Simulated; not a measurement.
# How Cs2HgSe2 absorbs and reflects light, part 2 of 2

What colour and refractive index does Cs2HgSe2 have at this level of theory?

DFT, PBE, plane-wave PAW, default files, scalar-relativistic, independent-particle optical response without local fields.

So far. Step 2 (Ground state and bands): There is a gap, 2.00 eV on the path, so no carriers' term is needed. The cell is left with a pressure of 1.7 GPa and forces up to 0.40 eV/Å, as it stands unrelaxed at this level.

### 3. Spectrum

With the density converged, the vertical transitions are summed over the zone.

This step: DFT, PBE, plane-wave PAW, default files, scalar-relativistic, independent-particle optical response without local fields.

Input file input.yaml:

```yaml
crystal:
  lattice:
    - [8.1849, 0.0, 0.0]
    - [0.0, 10.3302, 0.0]
    - [0.0, 0.0, 4.7112]
  atoms:
    - { symbol: Hg, position: [0.0, 0.0, 0.0] }
    - { symbol: Hg, position: [0.5, 0.5, 0.0] }
    - { symbol: Cs, position: [0.10778, 0.33311, 0.5] }
    - { symbol: Cs, position: [0.89222, 0.66689, 0.5] }
    - { symbol: Cs, position: [0.60778, 0.16689, 0.5] }
    - { symbol: Cs, position: [0.39222, 0.83311, 0.5] }
    - { symbol: Se, position: [0.26975, 0.09445, 0.0] }
    - { symbol: Se, position: [0.73025, 0.90555, 0.0] }
    - { symbol: Se, position: [0.76975, 0.40555, 0.0] }
    - { symbol: Se, position: [0.23025, 0.59445, 0.0] }
kpoints:
  mp_grid: { grid: [3, 3, 5] }
scf:
  occupations: { method: fixed }
hamiltonian:
  xc: pbe
  pseudopotentials: { kind: paw }
output:
  optics:
    e_range: [0, 14]
    de: 0.05
    sigma: 0.15
    nscf_kmesh: { grid: [4, 2, 6] }
    bands: { spectra_wanted_up_to: 14 }
```

On the command line:

```sh
$ dft run input.yaml --threads 4 --pin off --max-ram 8192MiB --backend cpu --events-out ev --progress --plain --runs-dir out
```

Numbers of over 12 decimals in the logs are rounded to 6 here.

Output:

```text
[...]
Crystal: 10 atoms, lattice volume = 398.340 Å³
Basis set: ecut = 420 eV, 7743 PW (Γ)
Bands: 84, of which v1, the nominal top of the filled ones, is band 70 counted from 1 (69 counted from 0)
Symmetry: 8 space group operations
[...]
k-points: 12 of 45
[...]
SCF iter   1: F=—  HF=-72195.090928 eV  |F-HF|=—  |Δ(HF+E_count)|=         —  Δρ=6.26e-4  dr2=1.21e-3  ethr=1.77e-3  ⟨swp⟩=5.1  Hψ=3370  notcnv=0  defer=140
[...]
SCF iter  11: F=-72195.094620 eV  HF=-72195.094620 eV  |F-HF|=1.46e-11  |Δ(HF+E_count)|=  4.37e-11  Δρ=1.22e-8  dr2=1.02e-12  ethr=1.00e-12  ⟨swp⟩=13.4  Hψ=4290  notcnv=0
SCF 1 converged in 11 iterations: F = -72195.094620 eV  dr2 = 1.02e-12
[...]
NSCF: frozen V_eff on 24 k-points
output.optics: what the bands over the 187 summed would add to eps1, eps2 and the energy-loss function is held between a lower and an upper bound (7 Lanczos steps). eps1, eps2 and their loss function (loss_summed_bands) are given on every row as the summed bands alone make them. Along an axis, on a row where the two bounds hold the loss function to about 1 % of the greater of itself and 0.5 % of |1/eps|, its cell (loss_completed) is given, with the completed eps1 and eps2 that it is formed of (a cell that is left empty reads nan in the table and null in the record). The two bounds hold it so along every axis on all 281 rows up to 14.000 eV. [rest of the remark cut]
SCF converged after 11 iterations
Free energy (F): -72195.094620 eV
[...]
Internal energy: -72195.094620 eV  (E = F + TS)
E sigma→0 (E₀):  -72195.094620 eV
Fermi energy:    5.265647 eV
[...]
--- Band table (eV; the first three rows and the last of 12) ---
  k-point 0: bands = [... 66 lower, 4.9182, 5.0731, 5.1984, 5.2333, 7.2648, 8.1194, 8.3838, 8.9609, ... 10 higher]
  k-point 1: bands = [... 66 lower, 4.7342, 4.8732, 5.0151, 5.0192, 7.5654, 8.1880, 8.2219, 9.0846, ... 10 higher]
  k-point 2: bands = [... 66 lower, 4.5981, 4.7275, 4.7603, 4.8984, 7.9362, 8.0834, 8.2605, 8.3358, ... 10 higher]
  k-point 11: bands = [... 66 lower, 4.6881, 4.7059, 5.0513, 5.1267, 7.8222, 7.8538, 8.1511, 8.3870, ... 10 higher]
```

It took 6.1 min on 4 threads of Arm Neoverse V2, shared host; peak memory 5 GiB; 20 min of CPU time.

This step gave:

* electronic dielectric constant ε∞, mean over x, y and z (by symmetry where fewer were run): 4.990
* absorption onset, first axis (α over 10⁴ cm⁻¹, or the direct gap if that lies higher): 2.435 eV
* main peak of Im epsilon, first axis: 4.205 eV
* photocurrent from vertical transitions in a film 500 nm thick on a perfect mirror (two passes), AM1.5G, no front reflection, all carriers collected: 7.924 mA/cm²
* least direct gap on the mesh: 2.031 eV
* bands summed: 187
* spectra valid up to: 19.46 eV
* program's estimate of the k-sum error in Im epsilon: 0.05 %
* electrons in the f-sum: 74.97

The Im ε has structure finer than the step of the table below, so its rows give means over 1 eV, whole bins alone (the curve runs from 0 to 14 eV). Peaks (eV: height): E ∥ x 3.1: 8.55, 4.2: 18.1; E ∥ y 4.3: 5.03, 6.2: 6.12, 12.9: 2.91; E ∥ z 6.2: 7.02.

Im ε against photon energy; means over each step:

| photon energy (eV) | E ∥ x | E ∥ y | E ∥ z |
| --- | --- | --- | --- |
| 1 | 0 | 0 | 0 |
| 2 | 0.0469 | 0.0519 | 0.0807 |
| 3 | 5.50 | 1.95 | 0.747 |
| 4 | 11.8 | 3.97 | 1.74 |
| 5 | 6.82 | 3.26 | 3.33 |
| 6 | 2.87 | 5.05 | 5.26 |
| 7 | 2.14 | 4.76 | 4.13 |
| 8 | 1.36 | 2.30 | 2.85 |
| 9 | 1.00 | 1.23 | 2.02 |
| 10 | 1.50 | 1.29 | 1.46 |
| 11 | 1.60 | 1.53 | 1.34 |
| 12 | 1.75 | 1.95 | 1.84 |
| 13 | 2.37 | 2.75 | 2.14 |

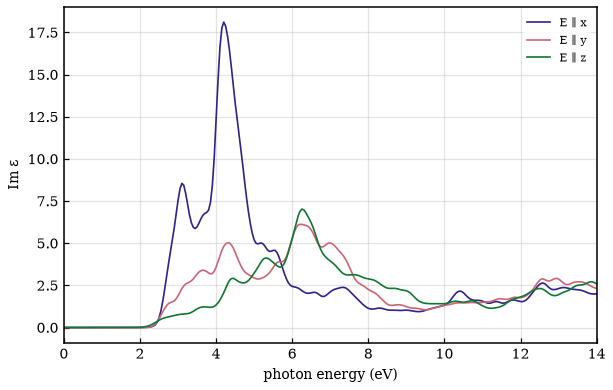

Im ε against photon energy.

The Re ε by photon energy:

| photon energy (eV) | E ∥ x | E ∥ y | E ∥ z |
| --- | --- | --- | --- |
| 0 | 6.39 | 4.56 | 4.02 |
| 1 | 6.71 | 4.70 | 4.12 |
| 2 | 8.19 | 5.34 | 4.54 |
| 3 | 11.4 | 6.62 | 4.96 |
| 4 | 12.6 | 5.80 | 5.69 |
| 5 | -3.13 | 3.40 | 5.43 |
| 6 | -1.43 | 4.40 | 5.18 |
| 7 | 0.274 | 0.568 | 0.470 |
| 8 | -0.0406 | -0.407 | 0.563 |
| 9 | 0.853 | 0.510 | 0.362 |
| 10 | 1.64 | 1.36 | 1.00 |
| 11 | 1.02 | 1.50 | 0.978 |
| 12 | 1.43 | 1.73 | 1.71 |
| 13 | 0.931 | 0.821 | 1.33 |
| 14 | 0.553 | 0.107 | 0.523 |

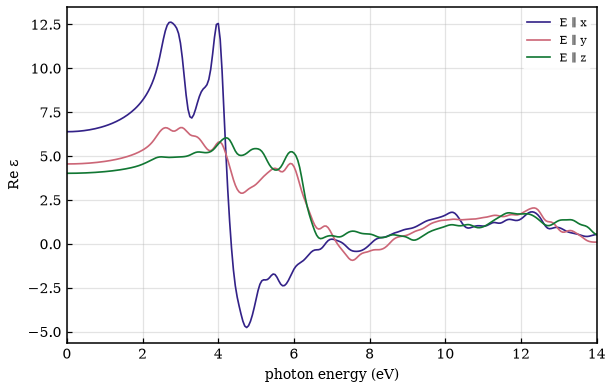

Re ε against photon energy.

The loss function −Im 1/ε at q → 0 has structure finer than the step of the table below, so its rows give means over 1 eV, whole bins alone (the curve runs from 0 to 14 eV). Peaks (eV: height): E ∥ x 6.8: 0.543, 8.1: 0.904, 11.1: 0.454; E ∥ y 8.6: 0.748; E ∥ z 9.4: 0.613, 12.8: 0.392.

Table of loss function −Im 1/ε at q → 0 by energy loss; means over each step:

| energy loss (eV) | E ∥ x | E ∥ y | E ∥ z |
| --- | --- | --- | --- |
| 1 | 0 | 0 | 0 |
| 2 | 4.3e-4 | 0.00131 | 0.00337 |
| 3 | 0.0407 | 0.0426 | 0.0288 |
| 4 | 0.0514 | 0.0934 | 0.0496 |
| 5 | 0.135 | 0.142 | 0.0900 |
| 6 | 0.303 | 0.126 | 0.113 |
| 7 | 0.465 | 0.207 | 0.248 |
| 8 | 0.725 | 0.444 | 0.342 |
| 9 | 0.579 | 0.657 | 0.486 |
| 10 | 0.320 | 0.384 | 0.487 |
| 11 | 0.430 | 0.333 | 0.424 |
| 12 | 0.329 | 0.280 | 0.292 |
| 13 | 0.374 | 0.322 | 0.349 |

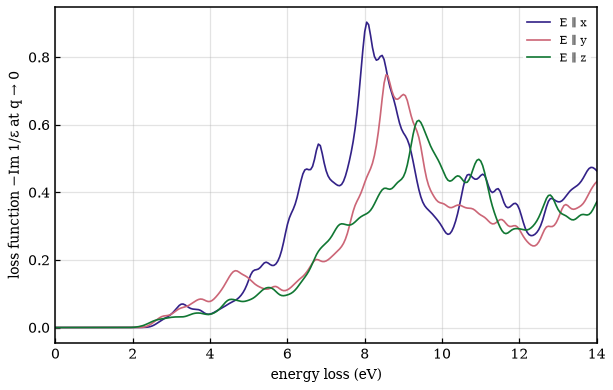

Loss function −Im 1/ε at q → 0, plotted against energy loss.

Refractive index n and extinction k against photon energy:

| photon energy (eV) | n, E ∥ x | k, E ∥ x | n, E ∥ y | k, E ∥ y |
| --- | --- | --- | --- | --- |
| 0 | 2.53 | 0 | 2.13 | 0 |
| 1 | 2.59 | 0 | 2.17 | 0 |
| 2 | 2.86 | 8.9e-5 | 2.31 | 1.1e-4 |
| 3 | 3.55 | 1.07 | 2.60 | 0.363 |
| 4 | 3.88 | 1.59 | 2.51 | 0.714 |
| 5 | 1.21 | 2.14 | 1.99 | 0.740 |
| 6 | 0.835 | 1.46 | 2.38 | 1.12 |
| 7 | 1.10 | 0.965 | 1.68 | 1.50 |
| 8 | 0.742 | 0.769 | 0.971 | 1.16 |
| 9 | 1.05 | 0.492 | 0.962 | 0.645 |
| 10 | 1.37 | 0.486 | 1.28 | 0.517 |
| 11 | 1.20 | 0.652 | 1.35 | 0.555 |
| 12 | 1.33 | 0.580 | 1.45 | 0.611 |
| 13 | 1.31 | 0.884 | 1.38 | 1.04 |
| 14 | 1.15 | 0.873 | 1.10 | 1.05 |

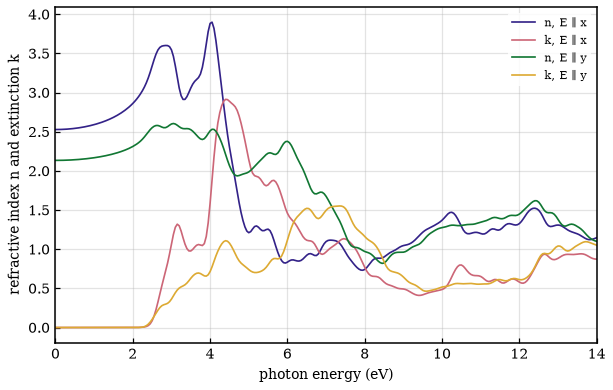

Refractive index n and extinction k against photon energy.

The reflectivity at normal incidence has structure finer than the step of the table below, so its rows give means over 1 eV, whole bins alone (the curve runs from 0 to 14 eV). Peaks (eV: height): E ∥ x 3.0: 35.1, 4.8: 54.5, 5.8: 46.1, 7.7: 25.6, 13.7: 16.4; E ∥ y 4.2: 24.0, 7.5: 33.1; E ∥ z 6.5: 31.1.

The reflectivity at normal incidence by photon energy; means over each step:

| photon energy (eV) | E ∥ x (%) | E ∥ y (%) | E ∥ z (%) |
| --- | --- | --- | --- |
| 1 | 19.7 | 13.7 | 11.6 |
| 2 | 23.8 | 16.1 | 13.2 |
| 3 | 32.1 | 20.3 | 15.0 |
| 4 | 40.9 | 22.0 | 17.8 |
| 5 | 47.9 | 17.6 | 20.0 |
| 6 | 38.0 | 24.4 | 25.3 |
| 7 | 21.2 | 29.3 | 25.5 |
| 8 | 18.0 | 26.3 | 19.6 |
| 9 | 5.60 | 9.80 | 15.9 |
| 10 | 7.50 | 6.18 | 8.47 |
| 11 | 8.94 | 7.62 | 6.99 |
| 12 | 8.98 | 10.0 | 9.49 |
| 13 | 15.1 | 17.0 | 12.1 |

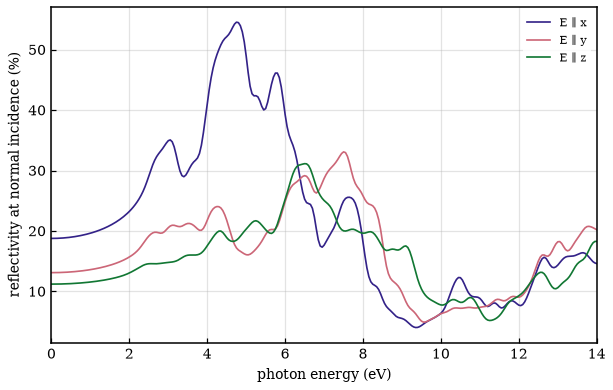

Reflectivity at normal incidence, plotted against photon energy.

At chosen wavelengths:

| wavelength (nm) | n x | k x | R (%) x | 1/α x | n y | k y | R (%) y | 1/α y |
| --- | --- | --- | --- | --- | --- | --- | --- | --- |
| 1550 | 2.57 | 0.000 | 19.3 | over 1 mm | 2.16 | 0.000 | 13.4 | over 1 mm |
| 1064 | 2.62 | 0.000 | 20.0 | over 1 mm | 2.18 | 0.000 | 13.8 | over 1 mm |
| 450 | 3.59 | 0.540 | 32.8 | 66 nm | 2.56 | 0.279 | 19.7 | 128 nm |
| 405 | 3.44 | 1.208 | 35.0 | 27 nm | 2.60 | 0.413 | 20.8 | 78 nm |
| 365 | 2.95 | 1.011 | 29.0 | 29 nm | 2.54 | 0.566 | 20.9 | 51 nm |
| 248 | 1.21 | 2.145 | 48.9 | 9.2 nm | 1.99 | 0.740 | 16.1 | 27 nm |
| 193 | 0.89 | 1.147 | 27.3 | 13 nm | 1.99 | 1.499 | 28.9 | 10 nm |

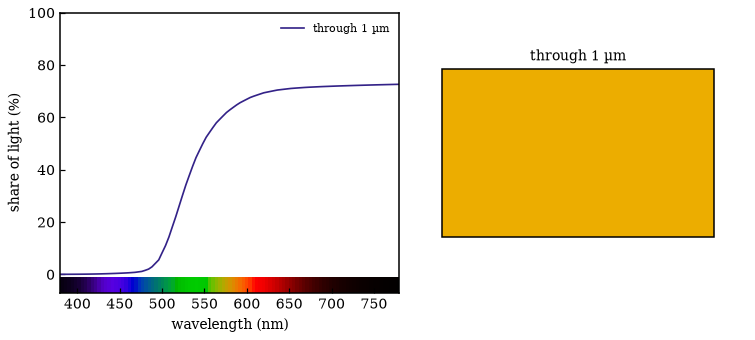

Light through 1 µm across the visible range, with the colour that it makes of daylight (sRGB).

Through 1 µm of it, D65 light comes out yellow (x = 0.497, y = 0.484; 47 % transmitted). A larger true gap would move the edge to shorter wavelengths and change the colour.

The f-sum over the summed bands holds 75.0 of the cell's 140 electrons outside the frozen cores, 72 of which lie in bands more than 12 eV below the Fermi level, whose transitions come at higher energies. Up to 14 eV the strength has a mean oscillator energy of 5.6 eV, well above the main peak, so higher transitions carry much of it.

### 4. Static response with local fields

A static field by perturbation theory: the induced potential is included, and the Born charges come with it.

This step: DFT, PBE, plane-wave PAW, default files, scalar-relativistic, static field response by perturbation theory with local fields.

input.yaml: that of step 3 with these lines changed.

```diff
@@ -23,8 +23,2 @@
   pseudopotentials: { kind: paw }
-output:
-  optics:
-    e_range: [0, 14]
-    de: 0.05
-    sigma: 0.15
-    nscf_kmesh: { grid: [4, 2, 6] }
-    bands: { spectra_wanted_up_to: 14 }
+dielectric: {}
```

Output:

```text
[...]
Crystal: 10 atoms, lattice volume = 398.340 Å³
Basis set: ecut = 420 eV, 7743 PW (Γ), exchange–correlation on 120×144×64 points (8 copies of the dense FFT grid, shifted against one another)
Bands: 84, of which v1, the nominal top of the filled ones, is band 70 counted from 1 (69 counted from 0)
Symmetry: 8 space group operations
k-points: 23 of 45 (irreducible under 1 space group operation, time reversal used)
[...]
SCF iter   1: F=—  HF=-72195.091042 eV  |F-HF|=—  |Δ(HF+E_count)|=         —  Δρ=6.25e-4  dr2=1.21e-3  ethr=1.77e-3  ⟨swp⟩=5.1  Hψ=6471  notcnv=0  defer=269
[...]
SCF iter  10: F=-72195.094597 eV  HF=-72195.094597 eV  |F-HF|=4.37e-11  |Δ(HF+E_count)|=  1.46e-11  Δρ=4.13e-8  dr2=1.04e-11  ethr=1.00e-12  ⟨swp⟩=12.8  Hψ=9161  notcnv=0
SCF 1 converged in 10 iterations: F = -72195.094597 eV  dr2 = 1.04e-11
[...]
DFPT response loops at Γ: preconditioner auto → Resta (q_TF=auto, 2.292 Å⁻¹)  ε∞=5.5 (no band partly filled); β = 1.00, the filter's whole step (`scf.mixing.beta` (0.50) is not read by the response loops at its default; to damp them type it under 1.00, their step now; it binds the ground state too); Broyden in place of MSR1
── the response to a field inside a basis, on 6×4×8 k-points: an SCF that follows is theirs, and a resumed run solves both again ──
Bands: 71, of which v1, the nominal top of the filled ones, is band 70 counted from 1 (69 counted from 0)
k-points: 24 of 192
[...]
Eigensolver: Dense (24 Hₖ)
SCF iter   1: F=—  HF=-72194.756894 eV  |F-HF|=—  |Δ(HF+E_count)|=         —  Δρ=4.03e-4  dr2=2.60e-4  ethr=1.00e-1
[...]
SCF iter   5: F=-72194.757061 eV  HF=-72194.757061 eV  |F-HF|=1.71e-8  |Δ(HF+E_count)|=   5.09e-7  Δρ=3.29e-6  dr2=6.65e-8  ethr=3.18e-10
SCF 1 converged in 5 iterations: F = -72194.757061 eV  dr2 = 6.65e-8
[...]
SCF converged after 10 iterations
Free energy (F): -72195.094597 eV
[...]
Internal energy: -72195.094597 eV  (E = F + TS)
E sigma→0 (E₀):  -72195.094597 eV
Fermi energy:    5.265645 eV
[...]
--- Band table (eV; the first three rows and the last of 23) ---
  k-point 0: bands = [... 66 lower, 4.9182, 5.0731, 5.1984, 5.2333, 7.2648, 8.1194, 8.3838, 8.9609, ... 10 higher]
  k-point 1: bands = [... 66 lower, 4.7342, 4.8732, 5.0151, 5.0192, 7.5654, 8.1880, 8.2219, 9.0846, ... 10 higher]
  k-point 2: bands = [... 66 lower, 4.5981, 4.7275, 4.7603, 4.8984, 7.9362, 8.0834, 8.2605, 8.3358, ... 10 higher]
  k-point 22: bands = [... 66 lower, 4.9895, 5.0110, 5.0754, 5.1071, 7.8986, 8.1209, 8.4615, 8.7400, ... 10 higher]
--- Dielectric response (ions clamped): 3 representative field directions + reference, inside a basis on a mesh of 192 k-points (Σ response iterations 18) ---
  ε∞ (high-frequency dielectric tensor):
        5.010038     0.000000     0.000000
        0.000000     3.905679     0.000000
        0.000000     0.000000     3.566756
  Born effective charges Z* (e; rows j = field, columns β = displacement):
    site 0:
         2.00289    0.93066    0.00000
         0.92883    0.39266    0.00000
         0.00000    0.00000   -0.15737
    site 1:
         2.00289   -0.93066    0.00000
        -0.92883    0.39266    0.00000
         0.00000    0.00000   -0.15737
    site 2:
         1.18526    0.17369    0.00000
        -0.21425    1.30080    0.00000
         0.00000    0.00000    1.35038
    site 3:
         1.18526    0.17369    0.00000
        -0.21425    1.30080    0.00000
         0.00000    0.00000    1.35038
    site 4:
         1.18526   -0.17369    0.00000
         0.21425    1.30080    0.00000
         0.00000    0.00000    1.35038
    site 5:
         1.18526   -0.17369    0.00000
         0.21425    1.30080    0.00000
         0.00000    0.00000    1.35038
    site 6:
        -2.18671   -0.31414    0.00000
        -0.43387   -1.49713    0.00000
         0.00000    0.00000   -1.27170
    site 7:
        -2.18671   -0.31414    0.00000
        -0.43387   -1.49713    0.00000
         0.00000    0.00000   -1.27170
    site 8:
        -2.18671    0.31414    0.00000
         0.43387   -1.49713    0.00000
         0.00000    0.00000   -1.27170
    site 9:
        -2.18671    0.31414    0.00000
         0.43387   -1.49713    0.00000
         0.00000    0.00000   -1.27170
  Z* charge neutrality: 8.431e-3 e pre-enforcement
  solved inside a basis spanned on kpoints, on 6×4×8 k-points, taken by the longest dipole's decay: ε∞ is read to err by 2.5e-2, Z* by 1.2e-1 e (field_mesh: kpoints solves on kpoints); Z* is corrected for what the basis lacks
```

Elapsed: 3.6 min, on 4 threads; peak memory 3.9 GiB.

Read-outs, printed or worked out from the files:

```
electronic dielectric constant ε∞, mean over x, y and z (by symmetry where fewer were run) : 4.161
```

ε∞ with local fields:

```
5.01 0.00 0.00
0.00 3.91 0.00
0.00 0.00 3.57
```

Diagonal elements. Born, by row:

| atom | Z*xx (e) | Z*yy (e) | Z*zz (e) |
| --- | --- | --- | --- |
| Hg1 | 2.003 | 0.393 | -0.157 |
| Hg2 | 2.003 | 0.393 | -0.157 |
| Cs3 | 1.185 | 1.301 | 1.35 |
| Cs4 | 1.185 | 1.301 | 1.35 |
| Cs5 | 1.185 | 1.301 | 1.35 |
| Cs6 | 1.185 | 1.301 | 1.35 |
| Se7 | -2.187 | -1.497 | -1.272 |
| Se8 | -2.187 | -1.497 | -1.272 |
| Se9 | -2.187 | -1.497 | -1.272 |
| Se10 | -2.187 | -1.497 | -1.272 |

Mean Born charges are Hg +0.75, Cs +1.28 and Se -1.65, against formal valences of +2, +1 and -2. They are far from isotropic: Se has -2.19, -1.50 and -1.27 along x, y and z.

### 5. Outcome

```json
{
  "gap on the path": "2.00 eV",
  "least direct gap on the path": "2.03 eV",
  "electronic dielectric constant ε∞, mean over x, y and z (by symmetry where fewer were run) (independent particles)": "4.99",
  "absorption onset, first axis (α over 10⁴ cm⁻¹, or the direct gap if that lies higher)": "2.43 eV",
  "main peak of Im epsilon, first axis": "4.20 eV",
  "photocurrent from vertical transitions in a film 500 nm thick on a perfect mirror (two passes), AM1.5G, no front reflection, all carriers collected": "7.92 mA/cm²",
  "electronic dielectric constant ε∞, mean over x, y and z (by symmetry where fewer were run) (static response with local fields)": "4.16"
}
```

**Reading.** At this level (PBE, independent particles) Cs2HgSe2 has a mean ε∞ = 4.99 (4.16 with local fields) and n = 2.57 at 1550 nm (E ∥ x); absorption sets in near 2.4 eV, and Im ε peaks at 4.2 eV (E ∥ x). The gap on the path, 2.00 eV, is indirect by a hair: the least direct gap lies 33 meV higher. The absorption coefficient passes 10⁴ cm⁻¹ only at 2.43 eV, 0.40 eV above the least direct gap: the lowest transitions are weak or forbidden for this polarisation, or few states take part. Distinct maxima of Im ε, read by a parabola through the highest points, lie at 3.11 eV (8.6) and 4.20 eV (18) for E ∥ x. The static values by axis are 6.39 (x), 4.56 (y), 4.02 (z). The f-sum over the summed bands holds 75.0 of the cell's 140 electrons outside the frozen cores, 72 of which lie in bands more than 12 eV below the Fermi level, whose transitions come at higher energies. Up to 14 eV the strength has a mean oscillator energy of 5.6 eV, well above the main peak, so higher transitions carry much of it. Through 1 µm of it, D65 light comes out yellow (x = 0.497, y = 0.484; 47 % transmitted). A larger true gap would move the edge to shorter wavelengths and change the colour. With local fields and the functional's kernel the static response is 4.16 against 4.99 for independent particles (-17 %). In the base spectrum excitons and phonon-assisted transitions are missing, and so are local fields; PBE gaps are as a rule too small, which pulls the onset down and ε∞ up, while the missing spin-orbit coupling works the other way with such heavy atoms. In the base run ε includes the program's bounded estimate of what the bands above those summed add. Spin-orbit coupling is left out although heavy atoms are present.

[Logs are printed without paths, hosts, clocks, repeated set-up lines and the standing remarks that a program may print on its own settings, such as how far it seeks lower states.]

[Hosts, paths, dates, database ids (printed as entryN), source tags and the programs' standing remarks are cut or masked in the printed files.]
